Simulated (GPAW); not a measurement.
# ⁷Li MAS spectrum of paramagnetic LiMnF₄ at two spinning rates

LiMnF₄ in the orthorhombic space group Cmcm. Each Mn ion has spin 2; the little of its spin density that sits at the other nuclei shifts their NMR lines. That density was computed in GPAW with revPBE (U = 3 eV on Mn), the atoms as given and all moments parallel, and scaled down to the polarisation that a field gives above the ordering temperature, as S(S + 1)/(T − θ), with θ set to zero, which leaves the size of the shifts rough. The spread of the sidebands comes from the dipole fields of the ions. The spectra are drawn for 9.4 T (155.6 MHz) and 340 K, with lines of a set width; real ones are often much broader and then run together.

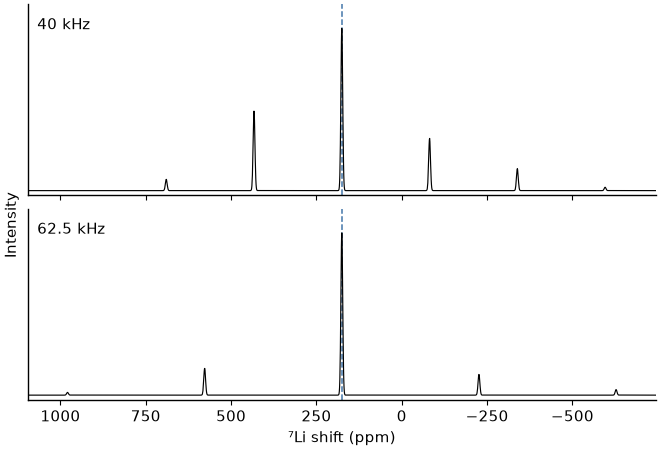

The isotropic line stands at 176 ppm (dashed) in both spectra. All others are sidebands, 257 ppm apart at 40 kHz and 402 ppm at 62.5 kHz, so they move when the rate changes and give themselves away. Faster spinning also leaves fewer of them. Orbital shifts and those from an anisotropic g aren't included. Quadrupolar couplings are left out too. The run says nothing on whether this crystal structure is the stable one.

Measured cost: 85 s on 4 MPI ranks of Arm Neoverse V1, shared host (GPAW, SCF, revPBE+U, spin-polarised, LiMnF4, 12 atoms, k-mesh 4×4×3, cutoff 500 eV).
